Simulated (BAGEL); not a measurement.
# HF/3-21G (density fitting with cc-pvqz-jkfit) run of C4H6 (methylenecyclopropane)

Aim: the energy change on altering one bond length of C4H6 (methylenecyclopropane) at HF/3-21G (density fitting with cc-pvqz-jkfit), from 2 runs. 

The results are computed with BAGEL 1.2.2.

2 further runs of the same task are left out: 2 set aside as unsound or not needed. Runs told in other sessions of the task aren't counted.

**Experimental background.**

From NIST CCCBDB, for the gas: dipole moment 0.4 D.

How close the calculation comes is told below.

### 1 The system as given

The species is C4H6 (10 atoms), meant as a singlet with charge 0. SMILES: `C=C1CC1`. The shape is that of a PBE0-D4/def2-TZVP optimisation.

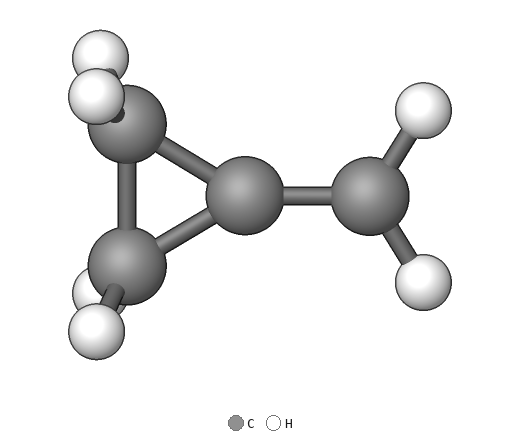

Viewed from a chosen angle; carbon grey, hydrogen white.

### 2 The energy at HF/3-21G (density fitting with cc-pvqz-jkfit)

calc.json

```json
{ "bagel": [

{
  "title": "molecule",
  "basis": "3-21g",
  "df_basis": "cc-pvqz-jkfit",
  "angstrom": true,
  "geometry": [
    { "atom": "C", "xyz": [      -1.246550,       0.749310,      -0.827290 ] },
    { "atom": "C", "xyz": [      -0.267200,       0.160900,      -0.177320 ] },
    { "atom": "C", "xyz": [       0.559730,      -1.024530,       0.014480 ] },
    { "atom": "C", "xyz": [       0.756050,       0.233700,       0.858730 ] },
    { "atom": "H", "xyz": [      -1.784520,       0.237140,      -1.617880 ] },
    { "atom": "H", "xyz": [      -1.546990,       1.765000,      -0.593050 ] },
    { "atom": "H", "xyz": [       0.122140,      -1.892780,       0.496620 ] },
    { "atom": "H", "xyz": [       1.316520,      -1.257730,      -0.727620 ] },
    { "atom": "H", "xyz": [       1.642590,       0.831980,       0.674530 ] },
    { "atom": "H", "xyz": [       0.448240,       0.197000,       1.898790 ] }
  ]
},

{
  "title": "hf"
},

{
  "title": "print",
  "file": "orbitals.molden",
  "orbitals": true
}

]}
```

Run with:

```bash
$ BAGEL_NUM_THREADS=1 BAGEL calc.json > calc.out
```

Log:

```text
* using 1 threads per process

  ===============================================================
  ===============================================================

  *** Geometry ***

  { "atom" : "C", "xyz" : [     -2.355638,      1.415991,     -1.563352 ] },
  { "atom" : "C", "xyz" : [     -0.504935,      0.304057,     -0.335086 ] },
  { "atom" : "C", "xyz" : [      1.057736,     -1.936081,      0.027363 ] },
  { "atom" : "C", "xyz" : [      1.428727,      0.441629,      1.622765 ] },
  { "atom" : "H", "xyz" : [     -3.372254,      0.448130,     -3.057350 ] },
  { "atom" : "H", "xyz" : [     -2.923387,      3.335367,     -1.120702 ] },
  { "atom" : "H", "xyz" : [      0.230811,     -3.576836,      0.938476 ] },
  { "atom" : "H", "xyz" : [      2.487862,     -2.376765,     -1.375003 ] },
  { "atom" : "H", "xyz" : [      3.104045,      1.572214,      1.274677 ] },
  { "atom" : "H", "xyz" : [      0.847051,      0.372276,      3.588193 ] },

  Number of auxiliary basis functions:      730

  Since a DF basis is specified, we compute 2- and 3-index integrals:
    o Being stored without compression. Storage requirement is 0.013 GB

  Number of basis functions:       48
  Number of electrons      :       30

    * METHOD: MOLECULE                             0.48

  *** RHF ***

  === Nuclear Repulsion ===
   109.8413280263

      * DIIS with orbital gradients will be used.

  === RHF iteration (3-21g) ===
      0       -153.94985600          0.01828776           0.04
      1       -154.01226950          0.00429171           0.04
      2       -154.01701127          0.00150456           0.04
      3       -154.01752342          0.00015830           0.04
      4       -154.01753606          0.00009090           0.04
      5       -154.01753855          0.00002443           0.05
      6       -154.01753890          0.00000890           0.05
      7       -154.01753894          0.00000297           0.06
      8       -154.01753894          0.00000049           0.06
      9       -154.01753894          0.00000016           0.07
     10       -154.01753894          0.00000004           0.05
     11       -154.01753894          0.00000002           0.05
     12       -154.01753894          0.00000000           0.06
    * SCF iteration converged.

    * Permanent dipole moment:
           (   -0.093157,     0.056062,    -0.061924) a.u.

    * METHOD: HF                                   0.78

    * METHOD: PRINT                                0.01

  ===============================================================
```

It took 1.4 s on 1 thread of Arm Neoverse V1, shared host; peak memory 0.091 GiB.

### 3 The distorted shape, same level

input.json

```json
{ "bagel" : [

{
  "title" : "molecule",
  "basis" : "3-21g",
  "df_basis" : "cc-pvqz-jkfit",
  "angstrom" : true,
  "geometry" : [
    { "atom" : "C", "xyz" : [   -1.115291,    1.009748,   -0.971912 ] },
    { "atom" : "C", "xyz" : [   -0.135941,    0.421338,   -0.321942 ] },
    { "atom" : "C", "xyz" : [    0.690989,   -0.764092,   -0.130142 ] },
    { "atom" : "C", "xyz" : [    0.887309,    0.494138,    0.714108 ] },
    { "atom" : "H", "xyz" : [   -1.653261,    0.497578,   -1.762502 ] },
    { "atom" : "H", "xyz" : [   -1.415731,    2.025438,   -0.737672 ] },
    { "atom" : "H", "xyz" : [    0.122140,   -1.892780,    0.496620 ] },
    { "atom" : "H", "xyz" : [    1.447779,   -0.997292,   -0.872242 ] },
    { "atom" : "H", "xyz" : [    1.773849,    1.092418,    0.529908 ] },
    { "atom" : "H", "xyz" : [    0.579499,    0.457438,    1.754168 ] }
  ]
},
{ "title" : "hf" },
{ "title" : "print", "file" : "orbitals.molden", "orbitals" : true }

]}
```

Run with:

```bash
$ BAGEL_NUM_THREADS=1 BAGEL input.json > input.out
```

Log:

```text
* using 1 threads per process

  ===============================================================
  ===============================================================

  *** Geometry ***

  { "atom" : "C", "xyz" : [     -2.107595,      1.908147,     -1.836647 ] },
  { "atom" : "C", "xyz" : [     -0.256891,      0.796213,     -0.608382 ] },
  { "atom" : "C", "xyz" : [      1.305780,     -1.443925,     -0.245933 ] },
  { "atom" : "C", "xyz" : [      1.676771,      0.933785,      1.349469 ] },
  { "atom" : "H", "xyz" : [     -3.124211,      0.940286,     -3.330646 ] },
  { "atom" : "H", "xyz" : [     -2.675344,      3.827523,     -1.393998 ] },
  { "atom" : "H", "xyz" : [      0.230811,     -3.576836,      0.938476 ] },
  { "atom" : "H", "xyz" : [      2.735906,     -1.884609,     -1.648298 ] },
  { "atom" : "H", "xyz" : [      3.352089,      2.064371,      1.001381 ] },
  { "atom" : "H", "xyz" : [      1.095094,      0.864433,      3.314897 ] },

  Number of auxiliary basis functions:      730

  Since a DF basis is specified, we compute 2- and 3-index integrals:
    o Being stored without compression. Storage requirement is 0.013 GB

  Number of basis functions:       48
  Number of electrons      :       30

    * METHOD: MOLECULE                             0.47

  *** RHF ***

  === Nuclear Repulsion ===
   108.7146921155

      * DIIS with orbital gradients will be used.

  === RHF iteration (3-21g) ===
      0       -153.90384378          0.01828697           0.04
      1       -153.96753269          0.00455985           0.04
      2       -153.97285641          0.00164651           0.04
      3       -153.97348372          0.00018282           0.04
      4       -153.97349978          0.00010496           0.04
      5       -153.97350305          0.00002761           0.04
      6       -153.97350348          0.00001006           0.04
      7       -153.97350353          0.00000357           0.04
      8       -153.97350353          0.00000058           0.04
      9       -153.97350353          0.00000018           0.04
     10       -153.97350353          0.00000005           0.04
     11       -153.97350353          0.00000002           0.04
     12       -153.97350353          0.00000001           0.04
    * SCF iteration converged.

    * Permanent dipole moment:
           (   -0.099299,    -0.056474,    -0.024077) a.u.

    * METHOD: HF                                   0.64

    * METHOD: PRINT                                0.01

  ===============================================================
```

Run time: 1.2 s. Hardware: 1 thread of Arm Neoverse V1, shared host; peak memory 0.091 GiB.

### 4 Outcome

Level: HF/3-21G (density fitting with cc-pvqz-jkfit).

| quantity | value |
| --- | --- |
| first shape: total energy | -154.01754 Eh |
| first shape: dipole moment | 0.32 D |
| first shape: HOMO energy | -9.87 eV |
| first shape: LUMO energy | 4.74 eV |
| first shape: HOMO–LUMO gap | 14.60 eV |
| distorted shape: total energy | -153.97350 Eh |
| distorted shape: dipole moment | 0.30 D |
| distorted shape: HOMO energy | -9.84 eV |
| distorted shape: LUMO energy | 4.18 eV |
| distorted shape: HOMO–LUMO gap | 14.02 eV |
| energy change with the C3–H7 bond stretched from 1.085 to 1.411 Å | 1.198 eV |

With the C3–H7 bond stretched from 1.085 to 1.411 Å the energy rises by 1.20 eV (28 kcal/mol). The first shape isn't relaxed at this level, so the change isn't measured from a minimum. The measured dipole moment is 0.40 D (NIST CCCBDB); the computed value is 0.08 D (20 %) too low.
